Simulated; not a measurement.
# AlH₄+ (singlet): inputs that go wrong at distance Al1–H5 = 1.422 Å

3 inputs are run for AlH₄+ (singlet) as typed; the log has to tell whether the result can be used and what must change.

Computed with an electronic-structure code, Gaussian basis. Level: the settings change from run to run.

47 further runs of the same task are left out: 33 for a known fault of the program, 9 that didn't finish, 5 set aside as unsound or not needed.

## Step 1: The system

The geometry derives from a PBE0/def2-TZVP stationary point (not a proven minimum). One bond is set to the value named and the two fragments are kept rigid.

5 atoms, charge 1, spin multiplicity 1.

Atoms are counted from 1 here; the program's logs count them from 0.

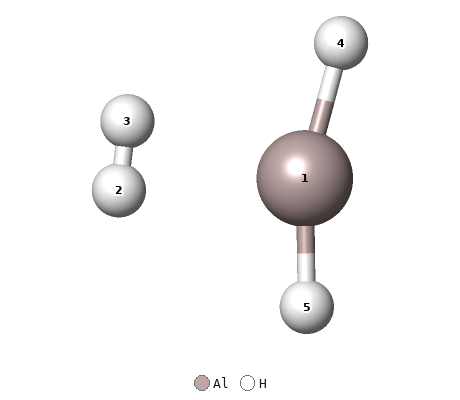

The structure; aluminium light grey, hydrogen white; atoms are numbered from 1 in the order of the file.

## Step 2: Input 1

in.yaml reads:

```yaml
crystal:
  periodic: [false, false, false]
  atoms:
    - {symbol: Al, position_ang: [0.000000, -0.004186, -0.119208]}
    - {symbol: H, position_ang: [0.000000, -0.388979, 1.921842]}
    - {symbol: H, position_ang: [0.000000, 0.380607, 1.921842]}
    - {symbol: H, position_ang: [-0.000002, 1.532749, -0.335359]}
    - {symbol: H, position_ang: [0.000002, -1.412328, -0.317247]}
basis:
  gaussian: {orbitals: def2-SVP}
total_charge: 1
correlation: {active_space: {ras: {orbitals: [3, 0, 30], electrons: 26, max_holes: 2, max_particles: 2}, fixed_orbitals: true}}
```

Started as:

```console
dft run in.yaml --threads 1 --pin off --events-out ev --progress --plain --max-ram 2393MiB
```

The log of the run:

```text
Functional definition: HF
  name "HF"
  cite "Fock, Z. Phys. 61, 126 (1930) doi:10.1007/BF01340294"
  parent pbe
  exchange = exact_x
  correlation = 0
365 factors; integrals over basis functions are off by at most 1.5e-3 eV
mean field evaluation 1: about -6634.6110 eV, gradient 8.7e0 eV
mean field evaluation 2: about -6634.6130 eV, gradient 8.7e0 eV
mean field evaluation 4: about -6635.0460 eV, gradient 1.8e-1 eV
mean field evaluation 8: about -6635.0461 eV, gradient 9.9e-6 eV
mean field -6635.04608310 eV, -243.8334461583 hartree, gradient 9.9e-6 eV, S^2 0.000000; 0 other end points of the search recorded, 0 dependent functions left out
reference -6635.04608310 eV, -243.8334461583 hartree; 8, 8 occupied and 30, 30 virtual orbitals, 365 factors
Error: 26 electrons in 33 orbitals form no window around the highest filled level of the reference
```

Run time: 0.09 s. Hardware: 1 thread of Arm Neoverse V2, shared host.

Diagnosis: The run stopped with an error. The electron count of the restricted space is wrong. To mend it, count the correlated electrons again.

## Step 3: Input 2

in.yaml reads:

```yaml
crystal:
  periodic: [false, false, false]
  atoms:
    - {symbol: Al, position_ang: [0.000000, -0.004186, -0.119208]}
    - {symbol: H, position_ang: [0.000000, -0.388979, 1.921842]}
    - {symbol: H, position_ang: [0.000000, 0.380607, 1.921842]}
    - {symbol: H, position_ang: [-0.000002, 1.532749, -0.335359]}
    - {symbol: H, position_ang: [0.000002, -1.412328, -0.317247]}
basis:
  gaussian: {orbitals: "6-31G*"}
total_charge: 1
correlation: {active_space: {ras: {orbitals: [8, 0, 19], electrons: 36, max_holes: 2, max_particles: 2}, fixed_orbitals: true}}
```

Launched as before.

The log of the run:

```text
Functional definition: HF
  name "HF"
  cite "Fock, Z. Phys. 61, 126 (1930) doi:10.1007/BF01340294"
  parent pbe
  exchange = exact_x
  correlation = 0
293 factors; integrals over basis functions are off by at most 1.1e-3 eV
mean field evaluation 1: about -6636.1490 eV, gradient 8.2e0 eV
mean field evaluation 2: about -6636.1507 eV, gradient 8.2e0 eV
mean field evaluation 4: about -6636.5352 eV, gradient 1.8e-1 eV
mean field evaluation 8: about -6636.5353 eV, gradient 9.9e-6 eV
mean field -6636.53526882 eV, -243.8881727238 hartree, gradient 9.9e-6 eV, S^2 0.000000; 0 other end points of the search recorded, 0 dependent functions left out
reference -6636.53526882 eV, -243.8881727238 hartree; 8, 8 occupied and 19, 19 virtual orbitals, 293 factors
Error: 36 electrons in 27 orbitals form no window around the highest filled level of the reference
```

Run time: 0.09 s. Hardware: 1 thread of Arm Neoverse V2, shared host.

What is wrong: The run stopped with an error. The electron count of the restricted space is wrong. Cure: count the correlated electrons again.

## Step 4: Input 3

in.yaml reads:

```yaml
crystal:
  periodic: [false, false, false]
  atoms:
    - {symbol: Al, position_ang: [0.000000, -0.004186, -0.119208]}
    - {symbol: H, position_ang: [0.000000, -0.388979, 1.921842]}
    - {symbol: H, position_ang: [0.000000, 0.380607, 1.921842]}
    - {symbol: H, position_ang: [-0.000002, 1.532749, -0.335359]}
    - {symbol: H, position_ang: [0.000002, -1.412328, -0.317247]}
basis:
  gaussian: {orbitals: STO-3G}
total_charge: 1
correlation: {active_space: {window: {electrons: 2, orbitals: 2}, states: [{multiplicity: 1, irrep: T2g, weights: [1]}]}}
```

Same command.

The log of the run:

```text
Functional definition: HF
  name "HF"
  cite "Fock, Z. Phys. 61, 126 (1930) doi:10.1007/BF01340294"
  parent pbe
  exchange = exact_x
  correlation = 0
the irreps are read with x along [-0.000, -0.000, 1.000], y along [0.000, -1.000, 0.000] and z along [1.000, 0.000, 0.000] of the geometry given
200 factors; integrals over basis functions are off by at most 4.4e-8 eV
mean field evaluation 1: about -6559.8831 eV, gradient 9.9e0 eV
mean field evaluation 2: about -6559.8731 eV, gradient 9.9e0 eV
mean field evaluation 4: about -6560.2696 eV, gradient 3.2e-1 eV
mean field evaluation 8: about -6560.2697 eV, gradient 9.8e-6 eV
mean field -6560.26973270 eV, -241.0854659660 hartree, gradient 9.8e-6 eV, S^2 0.000000; 0 other end points of the search recorded, 0 dependent functions left out
reference -6560.26973270 eV, -241.0854659660 hartree; 8, 8 occupied and 5, 5 virtual orbitals, 200 factors
Error: the irrep T2g is not accepted for these orbitals, which take A', A'', or 1 to 2
```

It took 0.06 s on 1 thread of Arm Neoverse V2, shared host.

Diagnosis: The run stopped with an error. The symmetry label isn't in the molecule's group. Fix: name an irrep that the log lists.

## Step 5: Summary

| input | level | ended | cause | time |
| --- | --- | --- | --- | --- |
| 1 | CISD/def2-SVP | stopped by an error | the electron count of the restricted space is wrong | 0.09 s |
| 2 | CISD/6-31G* | stopped by an error | the electron count of the restricted space is wrong | 0.09 s |
| 3 | CASSCF(2,2)/STO-3G | stopped by an error | the symmetry label isn't in the molecule's group | 0.06 s |

3 stopped by an error.
